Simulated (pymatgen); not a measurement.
# What a change of the lattice constants does to the lines of Mg₆Ni₁₆Si₇

Mg₆Ni₁₆Si₇ in the cubic space group Fm3̄m, with a = 11.198 Å (computed by DFT). Kinematic patterns for Mo Kα₁ radiation (0.7093 Å), computed for this cell and for copies with all axes scaled by −2.0 % and +2.0 %.

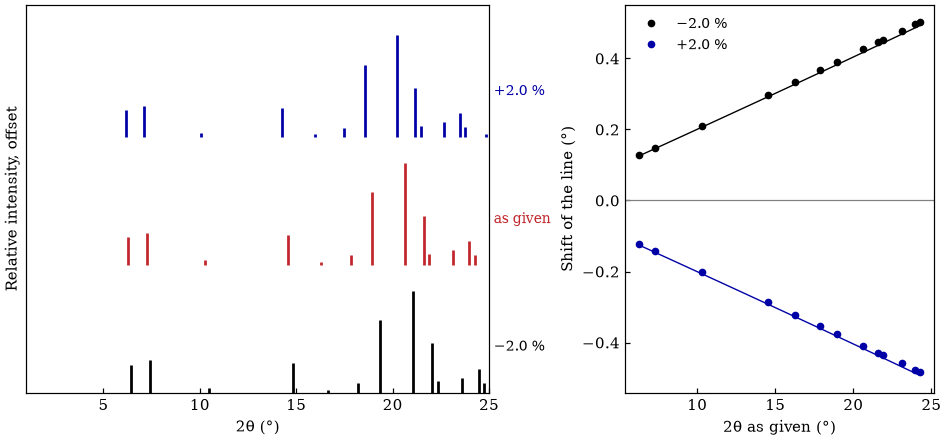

When every axis shrinks by 2.0 %, (111) at 6.29° moves by 0.13° and (622) at 24.25° by 0.50°. Differentiating Bragg's law gives Δ(2θ) = −2 tan θ · Δd/d (the curves on the right), so the same strain shifts lines at high angles most. That's why lattice constants are best taken from them. Whether Mg₆Ni₁₆Si₇ takes this structure at room conditions isn't tested here.

Measured cost of the runs behind these results (pymatgen, X-ray powder pattern, Mg6Si7Ni16): 3 runs, 1.2 to 1.3 s each, on 1 thread of Arm Neoverse V2, shared host.
